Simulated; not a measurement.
# Lattice vibrations of Mg along high-symmetry lines

Magnesium (Mg) in the hexagonal space group P6₃/mmc; a = 3.186 Å and c = 5.140 Å. The phonons were computed with r²SCAN by linear response on a 3 × 3 × 2 mesh of wavevectors (a plane-wave cutoff of 500 eV and 18 × 18 × 10 k-points), at the computed lattice constants. The density of states beside it is slightly smoothed.

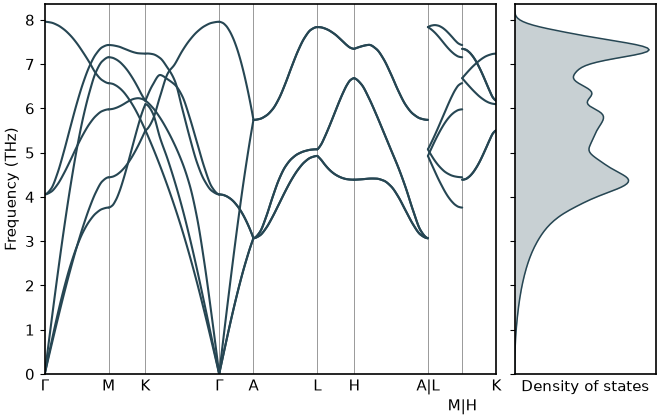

The highest frequency on these lines is 7.96 THz, at Γ. Next to Γ, towards M, the slopes of the three acoustic branches are 3.4, 3.8 and 6.2 km/s; these are the speeds of sound in that direction. Along Γ–A, for example, the two lowest branches coincide: they are the transverse acoustic pair, which reaches 3.07 THz at A. With these modes the heat capacity at 300 K is 94 % of the Dulong–Petit value. The zero-point energy comes to 33.8 meV per atom.

| point | frequencies (THz) |
| --- | --- |
| Γ | 0.00 (3×), 4.06 (2×), 7.96 |
| M | 3.76, 4.44, 5.98, 6.57, 7.16, 7.43 |
| K | 5.50 (2×), 6.09, 6.17 (2×), 7.24 |
| A | 3.07 (4×), 5.74 (2×) |
| L | 4.93 (2×), 5.08 (2×), 7.84 (2×) |
| H | 4.39 (2×), 6.68 (2×), 7.34 (2×) |

The run (DFPT phonons, r2SCAN, Mg, 2 atoms, k-mesh 18×18×10, cutoff 500 eV, q-mesh 3×3×2) took 6.3 min on 8 threads of Intel Xeon at 2.70GHz, shared host.
